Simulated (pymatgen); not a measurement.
# Rb₂P₃ seen with X-rays and with neutrons

Rb₂P₃ (space group Fmmm, No. 69), a = 9.010 Å, b = 9.641 Å and c = 14.629 Å. Both patterns were computed from this one structure by kinematic theory, for X-rays of 0.7749 Å and neutrons of 1.5402 Å (nuclear scattering alone). The axis d doesn’t depend on the wavelength, so lines of the same planes stand at the same place.

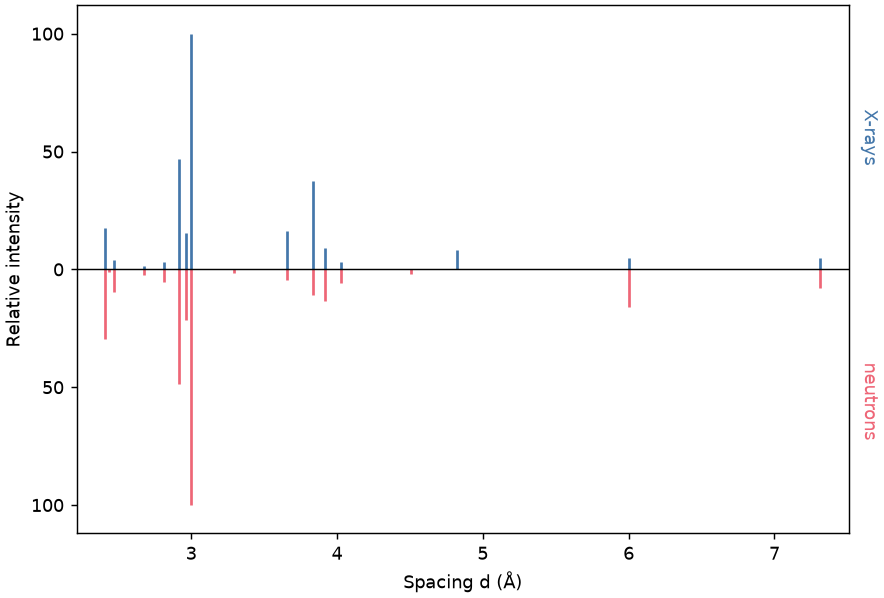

(222), at d = 3.002 Å, is the strongest line with both in the range shown. (202) goes from 37 % with X-rays to 11 % with neutrons. X-rays scatter from electrons, so Rb with 37 of them outweighs P with 15, and the atoms' scattering falls off towards small d. Neutrons scatter from nuclei, without such a fall-off, and with scattering lengths that have nothing to do with the number of electrons: 7.1 fm for Rb and 5.1 fm for P. The X-ray pattern was computed with B factors of 1.1 to 1.4 Å², the neutron pattern with B factors of 0.3 to 0.4 Å². Both patterns are scaled to their strongest line in the range shown; lines under about 1 % are missing.

Run times and hardware (pymatgen, Rb2P3), all on 1 thread of Arm Neoverse N1, shared host:

| run | wall time |
| --- | --- |
| X-ray powder pattern | 2.8 s |
| neutron powder pattern | 3.8 s |
